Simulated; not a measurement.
## Run report: MoHCl₂O₂F, molecular dynamics

System: MoHCl₂O₂F, SMILES [O]=[Mo]([OH])([F])([Cl])[Cl].
Method: RKS BLYP/def2-SVP.

The geometry comes from this level: PBE0-D4/def2-TZVP. Figures and captions count atoms from 1; the log counts them from 0 in places.

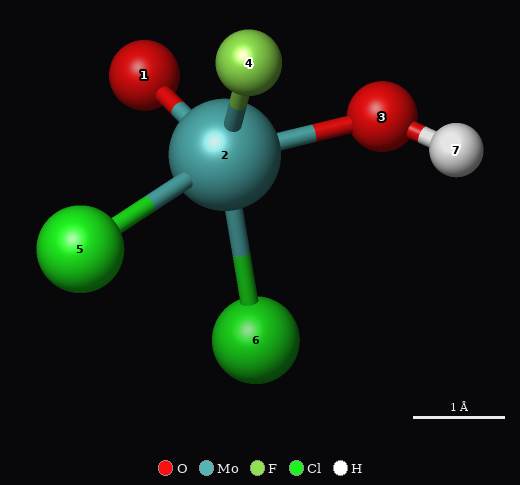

Figure 1. The structure as given in the input (ball-and-stick view, seen at a tilt; atoms are numbered from 1 in the order of the input). Sticks mark near contacts. Bond lengths as drawn: Cl–Mo 2.28 to 2.29 Å, F–Mo 1.85 Å, H–O 0.96 Å and Mo–O 1.64 to 1.85 Å.

**Key numbers**

```tsv
quantity	value
outcome	finished
mean temperature over the second half	777 K
trajectory	20 steps, 10 fs
ensemble	nvt_nose_hoover
temperature in the input	700 K
time step	0.5 fs
potential energy (last step)	−33719.6999 eV
SCF solution under orbital rotations (last step)	stable
largest force (length of the vector) (last step)	2.635 eV/Å
dipole moment (last step)	2.31 D
hardware	4 threads of AMD EPYC, 15 GiB of memory available, shared host
wall time	12 s (CPU time 44 s)
peak memory	0.19 GiB
```

So short a trajectory is not equilibrated.

**The input**
```yaml
crystal:
  periodic: [false, false, false]
  atoms:
    - {symbol: O, position_ang: [-1.877102, -0.182593, 0.268003]}
    - {symbol: Mo, position_ang: [-0.311264, 0.049144, -0.164320]}
    - {symbol: O, position_ang: [0.607117, -0.988037, 1.064558]}
    - {symbol: F, position_ang: [0.143505, -1.218293, -1.438814]}
    - {symbol: Cl, position_ang: [-0.477863, 1.448945, -1.960290]}
    - {symbol: Cl, position_ang: [0.417250, 1.885479, 0.999389]}
    - {symbol: H, position_ang: [1.559457, -1.062745, 1.185675]}
basis:
  gaussian: {orbitals: def2-SVP}
hamiltonian: {xc: {name: BLYP}}
md: {timestep: 0.5 fs, n_steps: 20, ensemble: nvt_nose_hoover, temperature: 700, initial_velocities: maxwell_boltzmann, seed: 195}
```

Run as:
```bash
dft run in.yaml --threads 4 --pin off --events-out ev --progress --plain --max-ram 10444MiB
```

**What the program printed**
```
Functional definition: BLYP
  name "BLYP"
  cite "Becke, Phys. Rev. A 38, 3098 (1988) doi:10.1103/PhysRevA.38.3098"
  cite "Lee, Yang & Parr, Phys. Rev. B 37, 785 (1988) doi:10.1103/PhysRevB.37.785"
  parameter beta = 0.0042
  parameter a = 0.04918
  parameter b = 0.132
  parameter c = 0.2533
  parameter d = 0.349
  exchange = b88_x(beta = beta)
  correlation = lyp_c(a = a, b = b, c = c, d = d)
1185 factors; their error is unknown
mean field evaluation 1: about -33702.5283 eV, gradient 9.9e1 eV
mean field evaluation 2: about -33357.8963 eV, gradient 3.3e2 eV
mean field evaluation 4: about -33715.3056 eV, gradient 4.9e1 eV
mean field evaluation 8: about -33719.7067 eV, gradient 2.7e0 eV
mean field evaluation 16: about -33719.6738 eV, gradient 1.6e-3 eV
mean field -33719.67380223 eV, -1239.1751562161 hartree, gradient 6.7e-5 eV, S^2 0.000000; 0 other end points of the search recorded, 0 dependent functions left out
the calculation of the forces begins
reference -33719.67421368 eV, -1239.1751713366 hartree; 37, 37 occupied and 77, 77 virtual orbitals, 1185 factors
md step     0: t =     0.00 fs  T =   700.0 K  F+E_penalty+E_count = -33719.67380223 eV  E_kin = 0.452410 eV  conserved = -33719.22139223 eV  (33 SCF iters)
these checks for a lower state are left out or cut short: starts, cluster_reference, orbital_swaps, neighbouring_geometries, increment
1185 factors; their error is unknown
mean field -33719.66011432 eV, -1239.1746531948 hartree, gradient 1.0e-5 eV, S^2 0.000000; 0 other end points of the search recorded, 0 dependent functions left out
[... from here on the field's lines of each further geometry are left out, up to the last ...]
md step     1: t =     0.50 fs  T =   679.8 K  F+E_penalty+E_count = -33719.66011432 eV  E_kin = 0.439325 eV  conserved = -33719.22078948 eV  (37 SCF iters)
md step     2: t =     1.00 fs  T =   654.6 K  F+E_penalty+E_count = -33719.64299886 eV  E_kin = 0.423093 eV  conserved = -33719.21990675 eV  (37 SCF iters)
md step     3: t =     1.50 fs  T =   644.7 K  F+E_penalty+E_count = -33719.63603635 eV  E_kin = 0.416696 eV  conserved = -33719.21934310 eV  (36 SCF iters)
md step     4: t =     2.00 fs  T =   662.5 K  F+E_penalty+E_count = -33719.64772152 eV  E_kin = 0.428183 eV  conserved = -33719.21954468 eV  (36 SCF iters)
md step     5: t =     2.50 fs  T =   703.5 K  F+E_penalty+E_count = -33719.67502798 eV  E_kin = 0.454694 eV  conserved = -33719.22034509 eV  (37 SCF iters)
md step     6: t =     3.00 fs  T =   749.9 K  F+E_penalty+E_count = -33719.70578195 eV  E_kin = 0.484652 eV  conserved = -33719.22114628 eV  (37 SCF iters)
md step     7: t =     3.50 fs  T =   782.8 K  F+E_penalty+E_count = -33719.72737118 eV  E_kin = 0.505902 eV  conserved = -33719.22148943 eV  (36 SCF iters)
md step     8: t =     4.00 fs  T =   793.0 K  F+E_penalty+E_count = -33719.73379427 eV  E_kin = 0.512490 eV  conserved = -33719.22132473 eV  (36 SCF iters)
md step     9: t =     4.50 fs  T =   782.9 K  F+E_penalty+E_count = -33719.72685275 eV  E_kin = 0.506004 eV  conserved = -33719.22086626 eV  (36 SCF iters)
md step    10: t =     5.00 fs  T =   762.6 K  F+E_penalty+E_count = -33719.71319160 eV  E_kin = 0.492845 eV  conserved = -33719.22035972 eV  (37 SCF iters)
md step    11: t =     5.50 fs  T =   743.6 K  F+E_penalty+E_count = -33719.70053685 eV  E_kin = 0.480571 eV  conserved = -33719.21997124 eV  (37 SCF iters)
md step    12: t =     6.00 fs  T =   735.2 K  F+E_penalty+E_count = -33719.69497427 eV  E_kin = 0.475190 eV  conserved = -33719.21978091 eV  (36 SCF iters)
md step    13: t =     6.50 fs  T =   742.2 K  F+E_penalty+E_count = -33719.69952511 eV  E_kin = 0.479696 eV  conserved = -33719.21981582 eV  (37 SCF iters)
md step    14: t =     7.00 fs  T =   763.6 K  F+E_penalty+E_count = -33719.71363220 eV  E_kin = 0.493537 eV  conserved = -33719.22006970 eV  (37 SCF iters)
md step    15: t =     7.50 fs  T =   793.3 K  F+E_penalty+E_count = -33719.73325575 eV  E_kin = 0.512711 eV  conserved = -33719.22050439 eV  (37 SCF iters)
md step    16: t =     8.00 fs  T =   820.8 K  F+E_penalty+E_count = -33719.75158317 eV  E_kin = 0.530499 eV  conserved = -33719.22102527 eV  (38 SCF iters)
md step    17: t =     8.50 fs  T =   834.2 K  F+E_penalty+E_count = -33719.76067028 eV  E_kin = 0.539131 eV  conserved = -33719.22145651 eV  (37 SCF iters)
md step    18: t =     9.00 fs  T =   824.1 K  F+E_penalty+E_count = -33719.75429904 eV  E_kin = 0.532631 eV  conserved = -33719.22155751 eV  (35 SCF iters)
md step    19: t =     9.50 fs  T =   789.6 K  F+E_penalty+E_count = -33719.73161115 eV  E_kin = 0.510316 eV  conserved = -33719.22115145 eV  (37 SCF iters)
the calculation of the forces begins
reference -33719.69990416 eV, -1239.1761154446 hartree; 37, 37 occupied and 77, 77 virtual orbitals, 1185 factors
1185 factors; their error is unknown
mean field evaluation 192: about -33714.4526 eV, gradient 5.3e1 eV
mean field -33719.69948870 eV, -1239.1761001764 hartree, gradient 1.6e-5 eV, S^2 0.000000; 1 other end points of the search recorded, 0 dependent functions left out
the calculation of the forces begins
reference -33719.69990416 eV, -1239.1761154446 hartree; 37, 37 occupied and 77, 77 virtual orbitals, 1185 factors
md step    20: t =    10.00 fs  T =   741.1 K  F+E_penalty+E_count = -33719.69948870 eV  E_kin = 0.478968 eV  conserved = -33719.22034356 eV  (36 SCF iters)
```

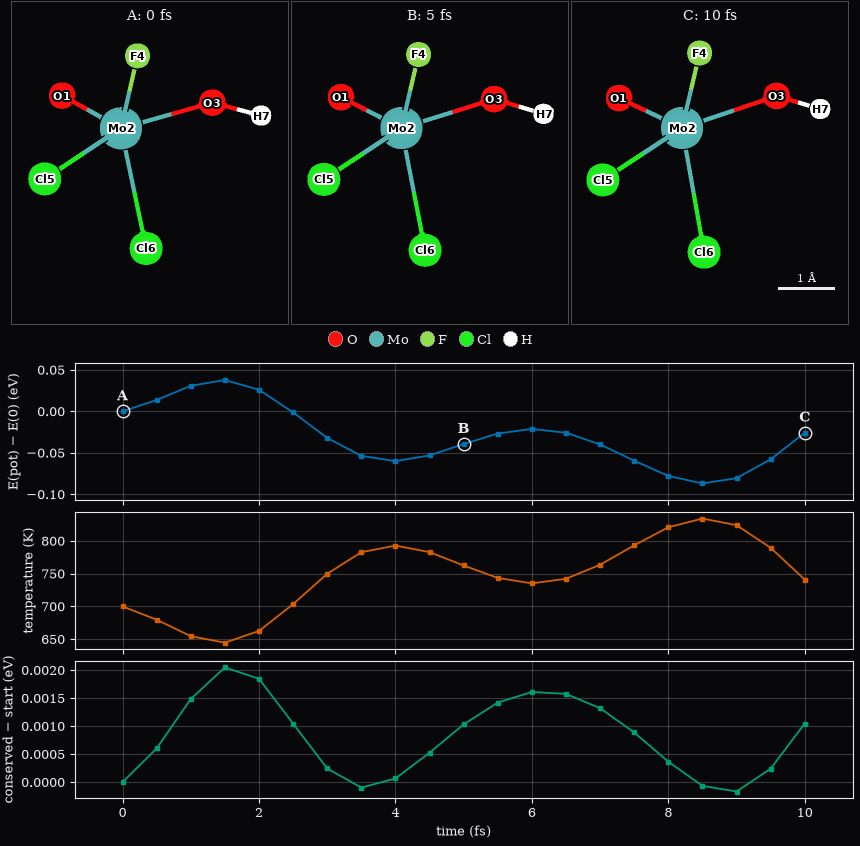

Figure 2. Frames of the molecular dynamics (ball-and-stick, seen at a tilt) above the curves, on which the letters mark them. The trajectory kept here has 21 frames over 10 fs. The temperature starts at 700 K, ranges from 645 to 834 K and averages 777 K over the second half. The potential energy ends 0.026 eV below its first value. The conserved quantity stays within 0.0022 eV. After an unweighted best fit of the last frame on the first, the root-mean-square displacement is 0.09 Å.

```
Total energy: -33719.69990416 eV, -1239.1761154446 hartree
Atom 0 at    -1.918982    -0.117003     0.263095 Å, force     0.261623    -0.289553     0.060997 eV/Å
Atom 1 at    -0.299134     0.035821    -0.158980 Å, force     0.039489    -0.160498     0.243531 eV/Å
Atom 2 at     0.630094    -1.130432     1.076959 Å, force    -2.432912     0.981263    -0.246599 eV/Å
Atom 3 at     0.162741    -1.277735    -1.449651 Å, force    -0.149649     0.311199     0.079959 eV/Å
Atom 4 at    -0.497116     1.480037    -1.978792 Å, force     0.074242    -0.123099    -0.212198 eV/Å
Atom 5 at     0.401568     1.959877     1.010323 Å, force     0.090182    -0.452015     0.092589 eV/Å
Atom 6 at     1.570872    -1.165078     1.028867 Å, force     2.117026    -0.267296    -0.018278 eV/Å
Dipole moment:     0.441195    -0.098438     0.163663 e Å
```

**Trajectory as extended XYZ (Å, eV, eV/Å), 21 frames, from step=0 to step=20**
```
7
Properties=species:S:1:pos:R:3:forces:R:3 step=0 time_fs=0.0 energy=-33719.67380 temperature=700.0
O    -1.8771   -0.1826    0.2680   -2.3369  -0.3782   0.6493
Mo   -0.3113    0.0491   -0.1643    1.3422   0.5804  -0.5643
O     0.6071   -0.9880    1.0646   -0.2047  -0.6502   0.7007
F     0.1435   -1.2183   -1.4388    0.2269  -0.7560  -0.6539
Cl   -0.4779    1.4489   -1.9603   -0.1304   0.5851  -0.8114
Cl    0.4173    1.8855    0.9994    0.2753   0.7375   0.5387
H     1.5595   -1.0627    1.1857    0.8275  -0.1186   0.1410
7
Properties=species:S:1:pos:R:3:forces:R:3 step=1 time_fs=0.5 energy=-33719.66011 temperature=679.8
O    -1.8762   -0.1787    0.2669   -2.4175  -0.4017   0.6779
Mo   -0.3110    0.0484   -0.1640    1.4884   0.5842  -0.5723
O     0.6087   -0.9950    1.0647   -1.1235  -0.4967   0.5413
F     0.1444   -1.2208   -1.4388    0.2077  -0.7133  -0.6263
Cl   -0.4788    1.4503   -1.9608   -0.1220   0.5515  -0.7856
Cl    0.4163    1.8890    0.9997    0.2651   0.6707   0.5186
H     1.5469   -1.0644    1.1746    1.7018  -0.1947   0.2465
7
Properties=species:S:1:pos:R:3:forces:R:3 step=2 time_fs=1.0 energy=-33719.64300 temperature=654.6
O    -1.8756   -0.1749    0.2658   -2.4729  -0.4209   0.6991
Mo   -0.3108    0.0476   -0.1636    1.6110   0.5804  -0.5737
O     0.6101   -1.0021    1.0650   -1.8654  -0.3647   0.4207
F     0.1452   -1.2233   -1.4389    0.1883  -0.6684  -0.5973
Cl   -0.4797    1.4516   -1.9614   -0.1133   0.5177  -0.7594
Cl    0.4154    1.8926    1.0000    0.2550   0.6049   0.4980
H     1.5384   -1.0666    1.1641    2.3973  -0.2491   0.3127
7
Properties=species:S:1:pos:R:3:forces:R:3 step=3 time_fs=1.5 energy=-33719.63604 temperature=644.7
O    -1.8754   -0.1711    0.2649   -2.5024  -0.4357   0.7128
Mo   -0.3105    0.0469   -0.1633    1.7086   0.5697  -0.5687
O     0.6112   -1.0092    1.0653   -2.2534  -0.2650   0.3528
F     0.1461   -1.2260   -1.4391    0.1688  -0.6216  -0.5675
Cl   -0.4807    1.4530   -1.9620   -0.1042   0.4840  -0.7331
Cl    0.4145    1.8962    1.0004    0.2452   0.5404   0.4771
H     1.5357   -1.0694    1.1543    2.7374  -0.2718   0.3266
7
Properties=species:S:1:pos:R:3:forces:R:3 step=4 time_fs=2.0 energy=-33719.64772 temperature=662.5
O    -1.8756   -0.1674    0.2641   -2.5055  -0.4464   0.7188
Mo   -0.3101    0.0462   -0.1629    1.7806   0.5525  -0.5571
O     0.6120   -1.0164    1.0656   -2.1883  -0.2002   0.3364
F     0.1471   -1.2287   -1.4394    0.1493  -0.5733  -0.5375
Cl   -0.4816    1.4545   -1.9627   -0.0949   0.4505  -0.7069
Cl    0.4137    1.8998    1.0008    0.2357   0.4777   0.4560
H     1.5395   -1.0728    1.1453    2.6231  -0.2609   0.2904
7
Properties=species:S:1:pos:R:3:forces:R:3 step=5 time_fs=2.5 energy=-33719.67503 temperature=703.5
O    -1.8762   -0.1638    0.2634   -2.4819  -0.4529   0.7170
Mo   -0.3097    0.0455   -0.1626    1.8268   0.5292  -0.5390
O     0.6125   -1.0236    1.0660   -1.7041  -0.1625   0.3542
F     0.1480   -1.2315   -1.4397    0.1299  -0.5236  -0.5073
Cl   -0.4825    1.4559   -1.9634   -0.0852   0.4173  -0.6807
Cl    0.4128    1.9035    1.0012    0.2265   0.4167   0.4346
H     1.5496   -1.0768    1.1370    2.0881  -0.2240   0.2210
7
Properties=species:S:1:pos:R:3:forces:R:3 step=6 time_fs=3.0 energy=-33719.70578 temperature=749.9
O    -1.8772   -0.1602    0.2627   -2.4315  -0.4557   0.7076
Mo   -0.3093    0.0448   -0.1623    1.8469   0.4999  -0.5141
O     0.6127   -1.0308    1.0665   -0.9474  -0.1387   0.3828
F     0.1490   -1.2344   -1.4401    0.1104  -0.4727  -0.4766
Cl   -0.4835    1.4574   -1.9642   -0.0753   0.3842  -0.6543
Cl    0.4120    1.9072    1.0017    0.2175   0.3570   0.4131
H     1.5647   -1.0814    1.1292    1.2793  -0.1740   0.1415
7
Properties=species:S:1:pos:R:3:forces:R:3 step=7 time_fs=3.5 energy=-33719.72737 temperature=782.8
O    -1.8785   -0.1567    0.2622   -2.3542  -0.4548   0.6908
Mo   -0.3088    0.0441   -0.1620    1.8413   0.4650  -0.4826
O     0.6127   -1.0380    1.0670   -0.1012  -0.1158   0.4026
F     0.1499   -1.2373   -1.4405    0.0910  -0.4205  -0.4450
Cl   -0.4845    1.4590   -1.9650   -0.0651   0.3511  -0.6277
Cl    0.4112    1.9110    1.0021    0.2087   0.2983   0.3913
H     1.5828   -1.0864    1.1218    0.3796  -0.1233   0.0707
7
Properties=species:S:1:pos:R:3:forces:R:3 step=8 time_fs=4.0 energy=-33719.73379 temperature=793.0
O    -1.8801   -0.1533    0.2619   -2.2507  -0.4507   0.6670
Mo   -0.3083    0.0434   -0.1618    1.8102   0.4251  -0.4447
O     0.6128   -1.0453    1.0676    0.6862  -0.0852   0.4027
F     0.1509   -1.2403   -1.4410    0.0714  -0.3670  -0.4122
Cl   -0.4854    1.4605   -1.9659   -0.0548   0.3176  -0.6005
Cl    0.4104    1.9147    1.0027    0.1999   0.2401   0.3692
H     1.6019   -1.0917    1.1146   -0.4622  -0.0800   0.0186
7
Properties=species:S:1:pos:R:3:forces:R:3 step=9 time_fs=4.5 energy=-33719.72685 temperature=782.9
O    -1.8821   -0.1499    0.2616   -2.1219  -0.4437   0.6364
Mo   -0.3077    0.0427   -0.1615    1.7541   0.3809  -0.4008
O     0.6129   -1.0526    1.0682    1.3283  -0.0429   0.3805
F     0.1519   -1.2434   -1.4415    0.0518  -0.3123  -0.3778
Cl   -0.4864    1.4621   -1.9668   -0.0444   0.2837  -0.5725
Cl    0.4096    1.9185    1.0032    0.1910   0.1819   0.3467
H     1.6199   -1.0972    1.1074   -1.1589  -0.0476  -0.0126
7
Properties=species:S:1:pos:R:3:forces:R:3 step=10 time_fs=5.0 energy=-33719.71319 temperature=762.6
O    -1.8845   -0.1467    0.2614   -1.9696  -0.4342   0.5998
Mo   -0.3071    0.0421   -0.1613    1.6738   0.3329  -0.3515
O     0.6133   -1.0598    1.0689    1.7914   0.0119   0.3380
F     0.1529   -1.2464   -1.4421    0.0322  -0.2566  -0.3416
Cl   -0.4874    1.4637   -1.9677   -0.0338   0.2491  -0.5435
Cl    0.4088    1.9223    1.0038    0.1820   0.1236   0.3240
H     1.6350   -1.1028    1.1001   -1.6761  -0.0268  -0.0252
7
Properties=species:S:1:pos:R:3:forces:R:3 step=11 time_fs=5.5 energy=-33719.70054 temperature=743.6
O    -1.8871   -0.1434    0.2612   -1.7956  -0.4225   0.5576
Mo   -0.3064    0.0414   -0.1610    1.5709   0.2822  -0.2976
O     0.6139   -1.0671    1.0697    2.0720   0.0781   0.2794
F     0.1539   -1.2495   -1.4428    0.0126  -0.1999  -0.3035
Cl   -0.4884    1.4653   -1.9687   -0.0231   0.2138  -0.5134
Cl    0.4080    1.9260    1.0043    0.1728   0.0651   0.3010
H     1.6462   -1.1084    1.0928   -2.0097  -0.0168  -0.0234
7
Properties=species:S:1:pos:R:3:forces:R:3 step=12 time_fs=6.0 energy=-33719.69497 temperature=735.2
O    -1.8900   -0.1403    0.2612   -1.6025  -0.4092   0.5106
Mo   -0.3057    0.0408   -0.1608    1.4469   0.2296  -0.2401
O     0.6148   -1.0744    1.0705    2.1780   0.1545   0.2089
F     0.1549   -1.2527   -1.4435   -0.0069  -0.1425  -0.2637
Cl   -0.4893    1.4669   -1.9697   -0.0123   0.1777  -0.4823
Cl    0.4073    1.9298    1.0049    0.1636   0.0063   0.2778
H     1.6526   -1.1141    1.0855   -2.1670  -0.0165  -0.0112
7
Properties=species:S:1:pos:R:3:forces:R:3 step=13 time_fs=6.5 energy=-33719.69953 temperature=742.2
O    -1.8931   -0.1372    0.2613   -1.3931  -0.3945   0.4596
Mo   -0.3050    0.0402   -0.1605    1.3043   0.1761  -0.1798
O     0.6161   -1.0816    1.0713    2.1161   0.2397   0.1308
F     0.1559   -1.2558   -1.4442   -0.0262  -0.0846  -0.2224
Cl   -0.4903    1.4685   -1.9708   -0.0014   0.1409  -0.4500
Cl    0.4065    1.9336    1.0056    0.1543  -0.0527   0.2544
H     1.6537   -1.1198    1.0781   -2.1540  -0.0249   0.0074
7
Properties=species:S:1:pos:R:3:forces:R:3 step=14 time_fs=7.0 energy=-33719.71363 temperature=763.6
O    -1.8965   -0.1341    0.2614   -1.1705  -0.3790   0.4055
Mo   -0.3042    0.0396   -0.1603    1.1458   0.1224  -0.1178
O     0.6177   -1.0888    1.0721    1.8868   0.3326   0.0494
F     0.1569   -1.2590   -1.4449   -0.0453  -0.0265  -0.1797
Cl   -0.4913    1.4701   -1.9718    0.0096   0.1034  -0.4169
Cl    0.4058    1.9374    1.0062    0.1449  -0.1117   0.2309
H     1.6498   -1.1256    1.0707   -1.9712  -0.0413   0.0286
7
Properties=species:S:1:pos:R:3:forces:R:3 step=15 time_fs=7.5 energy=-33719.73326 temperature=793.3
O    -1.9000   -0.1311    0.2616   -0.9379  -0.3631   0.3490
Mo   -0.3034    0.0389   -0.1601    0.9742   0.0696  -0.0549
O     0.6195   -1.0960    1.0730    1.4848   0.4325  -0.0307
F     0.1579   -1.2621   -1.4457   -0.0640   0.0315  -0.1361
Cl   -0.4923    1.4718   -1.9729    0.0205   0.0655  -0.3830
Cl    0.4051    1.9412    1.0069    0.1355  -0.1705   0.2074
H     1.6411   -1.1315    1.0634   -1.6131  -0.0655   0.0483
7
Properties=species:S:1:pos:R:3:forces:R:3 step=16 time_fs=8.0 energy=-33719.75158 temperature=820.8
O    -1.9036   -0.1282    0.2618   -0.6986  -0.3471   0.2911
Mo   -0.3026    0.0383   -0.1599    0.7930   0.0182   0.0079
O     0.6216   -1.1031    1.0738    0.9052   0.5386  -0.1043
F     0.1589   -1.2653   -1.4465   -0.0823   0.0893  -0.0919
Cl   -0.4932    1.4734   -1.9741    0.0314   0.0272  -0.3486
Cl    0.4043    1.9450    1.0075    0.1262  -0.2290   0.1840
H     1.6285   -1.1376    1.0562   -1.0749  -0.0971   0.0619
7
Properties=species:S:1:pos:R:3:forces:R:3 step=17 time_fs=8.5 energy=-33719.76067 temperature=834.2
O    -1.9074   -0.1253    0.2621   -0.4559  -0.3315   0.2325
Mo   -0.3017    0.0377   -0.1597    0.6055  -0.0310   0.0699
O     0.6238   -1.1101    1.0746    0.1563   0.6496  -0.1658
F     0.1599   -1.2684   -1.4473   -0.1001   0.1465  -0.0476
Cl   -0.4942    1.4751   -1.9752    0.0423  -0.0111  -0.3139
Cl    0.4036    1.9487    1.0082    0.1169  -0.2868   0.1607
H     1.6134   -1.1439    1.0492   -0.3649  -0.1357   0.0643
7
Properties=species:S:1:pos:R:3:forces:R:3 step=18 time_fs=9.0 energy=-33719.75430 temperature=824.1
O    -1.9112   -0.1225    0.2624   -0.2129  -0.3165   0.1742
Mo   -0.3009    0.0371   -0.1594    0.4153  -0.0775   0.1302
O     0.6261   -1.1170    1.0755   -0.7213   0.7633  -0.2101
F     0.1609   -1.2716   -1.4481   -0.1174   0.2028  -0.0038
Cl   -0.4952    1.4767   -1.9764    0.0531  -0.0491  -0.2794
Cl    0.4029    1.9525    1.0089    0.1077  -0.3436   0.1376
H     1.5974   -1.1505    1.0423    0.4756  -0.1794   0.0514
7
Properties=species:S:1:pos:R:3:forces:R:3 step=19 time_fs=9.5 energy=-33719.73161 temperature=789.6
O    -1.9151   -0.1197    0.2627    0.0272  -0.3025   0.1168
Mo   -0.3000    0.0364   -0.1592    0.2255  -0.1207   0.1882
O     0.6282   -1.1238    1.0762   -1.6344   0.8759  -0.2356
F     0.1618   -1.2747   -1.4489   -0.1339   0.2578   0.0390
Cl   -0.4962    1.4784   -1.9776    0.0637  -0.0866  -0.2454
Cl    0.4023    1.9562    1.0096    0.0988  -0.3988   0.1149
H     1.5825   -1.1575    1.0356    1.3530  -0.2252   0.0222
7
Properties=species:S:1:pos:R:3:forces:R:3 step=20 time_fs=10.0 energy=-33719.69949 temperature=741.1
O    -1.9190   -0.1170    0.2631    0.2616  -0.2896   0.0610
Mo   -0.2991    0.0358   -0.1590    0.0395  -0.1605   0.2435
O     0.6301   -1.1304    1.0770   -2.4329   0.9813  -0.2466
F     0.1627   -1.2777   -1.4497   -0.1496   0.3112   0.0800
Cl   -0.4971    1.4800   -1.9788    0.0742  -0.1231  -0.2122
Cl    0.4016    1.9599    1.0103    0.0902  -0.4520   0.0926
H     1.5709   -1.1651    1.0289    2.1170  -0.2673  -0.0183
```
